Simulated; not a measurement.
# Al₂H₂ (singlet): inputs that go wrong at scale of all distances = 1.722

2 inputs are run for Al₂H₂ (singlet) as typed; the log has to tell whether the result can be used and what must change.

Method: the settings change from run to run; program: unnamed code, Gaussian basis.

20 further runs of the same task are left out: 1 for a mislabelled method, 1 for a known fault of the program, 13 that didn't finish, 5 set aside as unsound or not needed.

## Step 1: The system

The geometry derives from a PBE0/def2-TZVP stationary point (not a proven minimum). All distances are scaled together.

4 atoms, charge 0, spin multiplicity 1.

Atoms are counted from 1 here; the program's logs count them from 0.

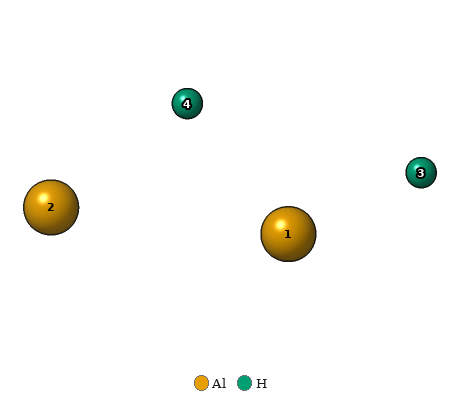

The structure; aluminium amber, hydrogen teal; atoms are numbered from 1 in the order of the file.

Coordinates:

```xyz
4

Al    0.0000    0.1593    2.1779
Al    0.0000   -0.0332   -2.3538
H     0.0000   -1.1851    4.6156
H     0.0000   -2.1888    0.0943
```

## Step 2: Attempt 1

in.yaml reads:

```yaml
crystal:
  periodic: [false, false, false]
  atoms:
    - {symbol: Al, position_ang: [0.000000, 0.159269, 2.177856]}
    - {symbol: Al, position_ang: [0.000000, -0.033232, -2.353802]}
    - {symbol: H, position_ang: [0.000000, -1.185084, 4.615597]}
    - {symbol: H, position_ang: [0.000000, -2.188805, 0.094298]}
basis:
  gaussian: {orbitals: def2-SVP, point_charges: [{charge: -1.00, position_ang: [3.018, 0.888, -0.510]}]}
correlation: {method: fic_mrcisd_q, electrons: outside_noble_gas, active_space: {window: {electrons: 2, orbitals: 2}, places: [1, 2]}}
```

Started as:

```
dft run in.yaml --threads 1 --pin off --events-out ev --progress --plain --max-ram 2393MiB
```

Standard output:

```text
Error: invalid value for `correlation.active_space`: name one of window, places and ras
```

Wall time 0.03 s (1 thread of Arm Neoverse V1, shared host).

**Diagnosis.** The run was refused. The active space is defined twice. Cure: keep one definition.

## Step 3: Attempt 2

in.yaml reads:

```yaml
crystal:
  periodic: [false, false, false]
  atoms:
    - {symbol: Al, position_ang: [0.000000, 0.159269, 2.177856]}
    - {symbol: Al, position_ang: [0.000000, -0.033232, -2.353802]}
    - {symbol: H, position_ang: [0.000000, -1.185084, 4.615597]}
    - {symbol: H, position_ang: [0.000000, -2.188805, 0.094298]}
basis:
  gaussian: {orbitals: def2-mTZVP}
correlation: {active_space: {window: {electrons: 0, orbitals: 1}}}
```

Launched as before.

Standard output:

```text
Functional definition: HF
  name "HF"
  cite "Fock, Z. Phys. 61, 126 (1930) doi:10.1007/BF01340294"
  parent pbe
  exchange = exact_x
  correlation = 0
458 factors; integrals over basis functions are off by at most 3.4e-4 eV
mean field evaluation 1: about -13188.2285 eV, gradient 1.4e1 eV
mean field evaluation 2: about -13188.2293 eV, gradient 1.4e1 eV
mean field evaluation 4: about -13190.2668 eV, gradient 1.1e0 eV
mean field evaluation 8: about -13190.2820 eV, gradient 2.8e-3 eV
mean field evaluation 16: about -13182.2295 eV, gradient 1.4e-2 eV
mean field evaluation 32: about -13190.2820 eV, gradient 3.3e-4 eV
mean field -13190.28199471 eV, -484.7339226115 hartree, gradient 8.8e-6 eV, S^2 0.000000; 4 other end points of the search recorded, 0 dependent functions left out
reference -13190.28199471 eV, -484.7339226115 hartree; 14, 14 occupied and 36, 36 virtual orbitals, 458 factors
state -13190.28199471 eV, -484.7339226115 hartree
WARN: a failure stopped the search among other active orbitals (see `irrep_search_failure`), so a lower minimum may lie there
Total energy: -13190.28199471 eV, -484.7339226115 hartree
```

Wall time 1 s (1 thread of Arm Neoverse V1, shared host).

The program accepted this input and the run converged. From the report: 1 determinant; active occupations 0.00. With so small a space the active step adds no correlation: the energy is the mean field's. The report marks this result as in doubt.

## Step 4: How the runs ended

| attempt | level | ended | cause | time |
| --- | --- | --- | --- | --- |
| 1 | MRCISD+Q(2,2)/def2-SVP | refused | the active space is defined twice | 0.03 s |
| 2 | CASSCF(0,1)/def2-mTZVP | converged |  | 1 s |

1 refused, 1 converged.
